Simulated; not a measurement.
# AlH₆NOSi: a spread of methods and bases, part 2 of 2

Gaussian basis; the settings change from run to run. Earlier steps stand in the parts before.

### Step 7. BLYP/aug-cc-pVTZ

Set apart from the defaults: D4 dispersion, the search for lower states set to light.

Contents of in.yaml:

```yaml
crystal:
  periodic: [false, false, false]
  atoms:
    - {symbol: N, position_ang: [-0.661210, 1.119613, -1.592061]}
    - {symbol: Al, position_ang: [0.382225, 0.142215, -0.561919]}
    - {symbol: O, position_ang: [1.940649, -0.176269, -1.159320]}
    - {symbol: Si, position_ang: [-0.411617, -0.687078, 1.598222]}
    - {symbol: H, position_ang: [-0.400443, 1.493205, -2.490583]}
    - {symbol: H, position_ang: [-1.604862, 1.381704, -1.360290]}
    - {symbol: H, position_ang: [2.593852, -0.693071, -0.693002]}
    - {symbol: H, position_ang: [-0.370341, -2.176746, 1.663738]}
    - {symbol: H, position_ang: [-1.815705, -0.269942, 1.875949]}
    - {symbol: H, position_ang: [0.430651, -0.184831, 2.722265]}
basis:
  gaussian: {orbitals: aug-cc-pVTZ}
hamiltonian: {xc: {name: BLYP}, dispersion: d4}
scf: {lower_state_search: light}
output: {forces: true}
```

On the command line:

```console
dft run in.yaml --threads 2 --pin off --events-out ev --progress --plain --max-ram 4352MiB
```

Standard output, cut to the lines that bear on the results:

```text
Functional definition: BLYP
  name "BLYP"
  cite "Becke, Phys. Rev. A 38, 3098 (1988) doi:10.1103/PhysRevA.38.3098"
  cite "Lee, Yang & Parr, Phys. Rev. B 37, 785 (1988) doi:10.1103/PhysRevB.37.785"
[...]
1494 factors; their error is unknown
[...]
mean field -18113.03716586 eV, -665.6418383877 hartree, gradient 2.1e-5 eV, S^2 0.000000; 0 other end points of the search recorded, 0 dependent functions left out
[...]
reference -18113.03764605 eV, -665.6418560343 hartree; 24, 24 occupied and 306, 306 virtual orbitals, 1494 factors
Total energy: -18113.41218179 eV, -665.6556199690 hartree
Atom 0 at    -0.661210     1.119613    -1.592061 Å, force    -0.049673     0.060805    -0.075666 eV/Å
Atom 1 at     0.382225     0.142215    -0.561919 Å, force    -0.350586    -0.141541     0.532313 eV/Å
Atom 2 at     1.940649    -0.176269    -1.159320 Å, force     0.291005     0.151991    -0.506673 eV/Å
Atom 3 at    -0.411617    -0.687078     1.598222 Å, force     0.002432     0.019078    -0.036948 eV/Å
Atom 4 at    -0.400443     1.493205    -2.490583 Å, force     0.055273     0.146209    -0.315716 eV/Å
Atom 5 at    -1.604862     1.381704    -1.360290 Å, force    -0.320125     0.103076     0.052044 eV/Å
Atom 6 at     2.593852    -0.693071    -0.693002 Å, force     0.412868    -0.294594     0.234841 eV/Å
Atom 7 at    -0.370341    -2.176746     1.663738 Å, force     0.000967    -0.096374     0.011856 eV/Å
Atom 8 at    -1.815705    -0.269942     1.875949 Å, force    -0.093003     0.023715     0.025828 eV/Å
Atom 9 at     0.430651    -0.184831     2.722265 Å, force     0.050842     0.027635     0.078120 eV/Å
Dipole moment:    -0.047042     0.030800    -0.021910 e Å
```

Wall time 9.5 s (2 threads of Arm Neoverse V1, shared host); peak memory 0.51 GiB.

Largest force 0.653 eV/Å, dipole 0.29 D.

### Step 8. MP2/ANO-RCC-VTZP

Options: coordinates scaled by 0.92, finite nuclei.

Contents of in.yaml:

```yaml
crystal:
  periodic: [false, false, false]
  atoms:
    - {symbol: N, position_ang: [-0.608313, 1.030044, -1.464696]}
    - {symbol: Al, position_ang: [0.351647, 0.130838, -0.516965]}
    - {symbol: O, position_ang: [1.785397, -0.162167, -1.066574]}
    - {symbol: Si, position_ang: [-0.378688, -0.632112, 1.470364]}
    - {symbol: H, position_ang: [-0.368407, 1.373749, -2.291336]}
    - {symbol: H, position_ang: [-1.476473, 1.271167, -1.251467]}
    - {symbol: H, position_ang: [2.386344, -0.637625, -0.637562]}
    - {symbol: H, position_ang: [-0.340714, -2.002606, 1.530639]}
    - {symbol: H, position_ang: [-1.670449, -0.248347, 1.725873]}
    - {symbol: H, position_ang: [0.396199, -0.170044, 2.504484]}
basis:
  gaussian: {orbitals: ANO-RCC-VTZP, nuclear_model: gaussian}
hamiltonian: {xc: {name: HF}}
correlation: {method: mp2}
output: {forces: true}
```

The command is unchanged.

Standard output, cut to the lines that bear on the results:

```text
Functional definition: HF
  name "HF"
  cite "Fock, Z. Phys. 61, 126 (1930) doi:10.1007/BF01340294"
  parent pbe
[...]
1265 factors; integrals over basis functions are off by at most 8.6e-4 eV
[...]
mean field -18092.87472409 eV, -664.9008823195 hartree, gradient 5.3e-6 eV, S^2 0.000000; 0 other end points of the search recorded, 0 dependent functions left out
12 core orbitals not correlated: weight in the atoms' cores, before any rotation towards them, 1.000 or more for the frozen orbitals, at most 0.000 for the correlated occupied ones
reference -18092.87472409 eV, -664.9008823195 hartree; 12, 12 occupied and 188, 188 virtual orbitals, 1265 factors
second order -17.95986073 eV of doubles, -0.00000000 eV of singles
[...]
Total energy: -18110.83458482 eV, -665.5608950275 hartree
Relativity: scalar
Atom 0 at    -0.608313     1.030044    -1.464696 Å, force    -0.068425     0.060781    -0.060994 eV/Å
Atom 1 at     0.351647     0.130838    -0.516965 Å, force    -1.402440    -0.957143     2.863911 eV/Å
Atom 2 at     1.785397    -0.162167    -1.066574 Å, force     1.652733     1.596477    -4.249510 eV/Å
Atom 3 at    -0.378688    -0.632112     1.470364 Å, force     0.075577     0.117371    -0.279077 eV/Å
Atom 4 at    -0.368407     1.373749    -2.291336 Å, force     1.174306     1.835504    -4.332512 eV/Å
Atom 5 at    -1.476473     1.271167    -1.251467 Å, force    -4.575233     1.316331     1.038116 eV/Å
Atom 6 at     2.386344    -0.637625    -0.637562 Å, force     4.088448    -2.927249     2.343728 eV/Å
Atom 7 at    -0.340714    -2.002606     1.530639 Å, force     0.074579    -2.678794     0.136819 eV/Å
Atom 8 at    -1.670449    -0.248347     1.725873 Å, force    -2.528650     0.747919     0.506679 eV/Å
Atom 9 at     0.396199    -0.170044     2.504484 Å, force     1.509106     0.888801     2.032839 eV/Å
Dipole moment:    -0.015884     0.039847    -0.062705 e Å
```

Wall time 28 s (2 threads of Arm Neoverse V1, shared host); peak memory 0.68 GiB.

Largest force 5.548 eV/Å, dipole 0.36 D.

### Step 9. MP2/def2-TZVPP

Contents of in.yaml:

```yaml
crystal:
  periodic: [false, false, false]
  atoms:
    - {symbol: N, position_ang: [-0.661210, 1.119613, -1.592061]}
    - {symbol: Al, position_ang: [0.382225, 0.142215, -0.561919]}
    - {symbol: O, position_ang: [1.940649, -0.176269, -1.159320]}
    - {symbol: Si, position_ang: [-0.411617, -0.687078, 1.598222]}
    - {symbol: H, position_ang: [-0.400443, 1.493205, -2.490583]}
    - {symbol: H, position_ang: [-1.604862, 1.381704, -1.360290]}
    - {symbol: H, position_ang: [2.593852, -0.693071, -0.693002]}
    - {symbol: H, position_ang: [-0.370341, -2.176746, 1.663738]}
    - {symbol: H, position_ang: [-1.815705, -0.269942, 1.875949]}
    - {symbol: H, position_ang: [0.430651, -0.184831, 2.722265]}
basis:
  gaussian: {orbitals: def2-TZVPP}
hamiltonian: {xc: {name: HF}}
correlation: {method: mp2}
```

The command is unchanged.

Standard output:

```text
Functional definition: HF
  name "HF"
  cite "Fock, Z. Phys. 61, 126 (1930) doi:10.1007/BF01340294"
  parent pbe
  exchange = exact_x
  correlation = 0
1348 factors; integrals over basis functions are off by at most 1.1e-3 eV
mean field evaluation 1: about -18057.7672 eV, gradient 5.4e1 eV
mean field evaluation 2: about -18057.8900 eV, gradient 5.4e1 eV
mean field evaluation 4: about -18063.7522 eV, gradient 3.7e0 eV
mean field evaluation 8: about -18063.8395 eV, gradient 3.6e-1 eV
mean field evaluation 16: about -18063.8401 eV, gradient 2.6e-6 eV
mean field -18063.84013095 eV, -663.8338807019 hartree, gradient 2.6e-6 eV, S^2 0.000000; 0 other end points of the search recorded, 0 dependent functions left out
12 core orbitals not correlated: weight in the atoms' cores, before any rotation towards them, 1.000 or more for the frozen orbitals, at most 0.000 for the correlated occupied ones
reference -18063.84013095 eV, -663.8338807019 hartree; 12, 12 occupied and 206, 206 virtual orbitals, 1348 factors
second order -18.06558936 eV of doubles, -0.00000000 eV of singles
Total energy: -18081.90572031 eV, -664.4977788655 hartree
```

Wall time 4.3 s (2 threads of Arm Neoverse V1, shared host).

### Step 10. revPBE/cc-pVTZ

Options: multiplicity 3, D3(BJ) dispersion, high accuracy.

in.yaml: that of step 9 with these lines changed.

```diff
@@ -14,4 +14,5 @@
 basis:
-  gaussian: {orbitals: def2-TZVPP}
-hamiltonian: {xc: {name: HF}}
-correlation: {method: mp2}
+  gaussian: {orbitals: cc-pVTZ}
+magnetization: {spin_polarized: true, initial_magnetization: 2}
+hamiltonian: {xc: {name: revPBE}, dispersion: d3bj}
+accuracy: high
```

Same command.

Standard output, cut to the lines that bear on the results:

```text
Functional definition: revPBE
  name "revPBE"
  cite "Zhang & Yang, Phys. Rev. Lett. 80, 890 (1998) doi:10.1103/PhysRevLett.80.890"
  cite "Perdew, Burke & Ernzerhof, Phys. Rev. Lett. 77, 3865 (1996) doi:10.1103/PhysRevLett.77.3865"
[...]
3759 factors; integrals over basis functions are off by at most 1.5e-8 eV
[...]
mean field -18104.94564461 eV, -665.3444804666 hartree, gradient 2.0e-8 eV, S^2 2.004046; 6 other end points of the search recorded, 0 dependent functions left out
reference -18104.94565076 eV, -665.3444806924 hartree; 25, 23 occupied and 187, 189 virtual orbitals, 3759 factors
Total energy: -18105.35883417 eV, -665.3596649027 hartree
```

It took 49 s on 2 threads of Arm Neoverse V1, shared host; peak memory 1.2 GiB.

⟨S²⟩ 2.004.

### Step 11. The runs in one table

| level | charge | multiplicity | geometry | functions | energy (eV) | time |
| --- | --- | --- | --- | --- | --- | --- |
| BLYP/aug-pcseg-2 | 0 | 1 | shaken | 330 | -18110.323 | 6.5 s |
| HSE06/aug-pcseg-2 | 1 | 2 | relaxed | 330 | -18093.772 | 62 s |
| HSE06/def2-TZVP | 0 | 1 | relaxed | 172 | -18102.929 | 2.9 s |
| wB97X/cc-pVDZ | 0 | 1 | relaxed | 94 | -18110.356 | 6 s |
| PBE0-DH/def2-SVP | -1 | 2 | relaxed | 94 | -18090.835 | 14 s |
| BLYP/aug-cc-pVTZ | 0 | 1 | relaxed | 330 | -18113.412 | 9.5 s |
| MP2/ANO-RCC-VTZP | 0 | 1 | scaled | 212 | -18110.835 | 28 s |
| MP2/def2-TZVPP | 0 | 1 | relaxed | 230 | -18081.906 | 4.3 s |
| revPBE/cc-pVTZ | 0 | 3 | relaxed | 212 | -18105.359 | 49 s |

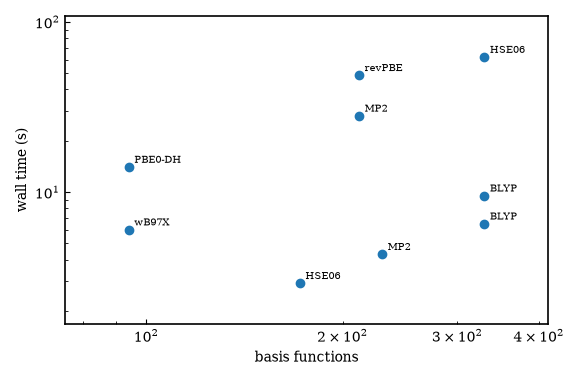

Wall time against the number of basis functions (shared host).

### Step 12. Summary of results

The summary covers parts 1 to 2.

| quantity | value |
| --- | --- |
| runs | 9 |
| quickest | HSE06/def2-TZVP, 2.9 s |
| slowest | HSE06/aug-pcseg-2, 62 s |
| spread of total energies, same state and geometry | 31.5 eV |
| dipole, same state and geometry | 0.29 to 0.35 D |

What this shows: HSE06/aug-pcseg-2 took 21 times as long as HSE06/def2-TZVP. The jobs differ in tasks and options as well as level. Total energies at one charge and spin differ by 32 eV between levels, so only differences within one level mean anything. At the PBE0-D4/def2-TZVP geometry and in the same state, runs without warnings or point charges leave forces up to 0.81 eV/Å (wB97X/cc-pVDZ), against 21.4 eV/Å where the atoms were moved.
